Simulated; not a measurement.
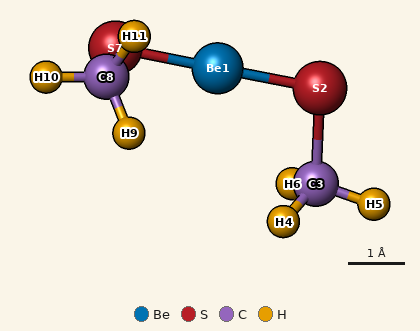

**Figure 1.** The structure as given in the input (ball-and-stick view, seen at a tilt; atoms are numbered from 1 in the order of the input). Sticks mark near contacts.

## Single-point calculation, with input and output: C₂H₆BeS₂ (charge +1)

System: C₂H₆BeS₂ (Be(SMe)2), charge +1, multiplicity 2.
Method: UKS PBE-D4/def2-TZVP.

The geometry comes from this level: PBE-D4/def2-SVP.

Input
```yaml
crystal:
  periodic: [false, false, false]
  atoms:
    - {symbol: Be, position_ang: [0.949315, 0.420117, 0.008698]}
    - {symbol: S, position_ang: [1.047460, 0.176650, 1.895242]}
    - {symbol: C, position_ang: [0.451419, -1.565308, 2.080689]}
    - {symbol: H, position_ang: [-0.502610, -1.735455, 1.548051]}
    - {symbol: H, position_ang: [0.286381, -1.730784, 3.162084]}
    - {symbol: H, position_ang: [1.213599, -2.282755, 1.723505]}
    - {symbol: S, position_ang: [0.863653, 0.668787, -1.877782]}
    - {symbol: C, position_ang: [-0.823242, 1.400795, -2.084090]}
    - {symbol: H, position_ang: [-1.598845, 0.806027, -1.566861]}
    - {symbol: H, position_ang: [-1.040322, 1.396841, -3.168939]}
    - {symbol: H, position_ang: [-0.846808, 2.445095, -1.720608]}
basis:
  gaussian: {orbitals: def2-TZVP, initial_orbitals: start.molden}
total_charge: 1
magnetization: {spin_polarized: true, initial_magnetization: 1}
hamiltonian: {xc: pbe, dispersion: d4}
scf: {omitted_lower_state_checks: [starts]}
output: {orbitals: {seedname: orbitals}}
```

Run on 2 threads of Arm Neoverse V2, 23 GiB of memory available, shared host.

Launched with:
```bash
dft run in.yaml --threads 2 --pin off --events-out ev --progress --plain --max-ram 4352MiB
```

Output
```
Functional definition: PBE
  name "PBE"
  cite "Perdew, Burke & Ernzerhof, Phys. Rev. Lett. 77, 3865 (1996) doi:10.1103/PhysRevLett.77.3865"
  parent pbe
  parameter kappa = 0.804
  parameter beta = 0.06672455060314922
  exchange = pbe_x(kappa = kappa, mu = beta*pi^2/3)
  correlation = pbe_c(beta = beta)
these checks for a lower state are left out or cut short: starts
1287 factors; their error is unknown
mean field evaluation 1: about -24225.5548 eV, gradient 8.5e0 eV
mean field evaluation 2: about -24225.6624 eV, gradient 1.7e-1 eV
mean field evaluation 4: about -24225.6300 eV, gradient 2.9e-3 eV
mean field -24225.62996748 eV, -890.2754805832 hartree, gradient 2.4e-5 eV, S^2 0.753671; 0 other end points of the search recorded, 0 dependent functions left out
reference -24225.63001377 eV, -890.2754822842 hartree; 27, 26 occupied and 164, 165 virtual orbitals, 1287 factors
Total energy: -24225.82458123 eV, -890.2826325066 hartree
Checks for a lower state left out: starts
```

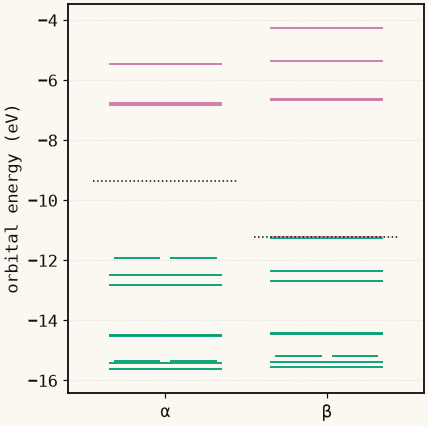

**Figure 2.** Orbital energies near the frontier for α and β spins; the dotted line parts filled from empty levels, and levels within 0.02 eV of each other stand side by side. α: highest filled −11.91 eV, lowest empty −6.83 eV, 5.08 eV apart; β: highest filled −11.24 eV, lowest empty −11.21 eV, 0.03 eV apart.

Key numbers

- outcome: converged
- total energy: −24225.8246 eV
- mean-field energy: −24225.6300 eV
- dispersion energy: −0.1946 eV
- ⟨S²⟩: 0.754
- SCF solution under orbital rotations: stable
- HOMO (either spin): −11.24 eV
- LUMO (either spin): −11.21 eV
- wall time: 5 s (CPU time 9.6 s)
- peak memory: 0.26 GiB
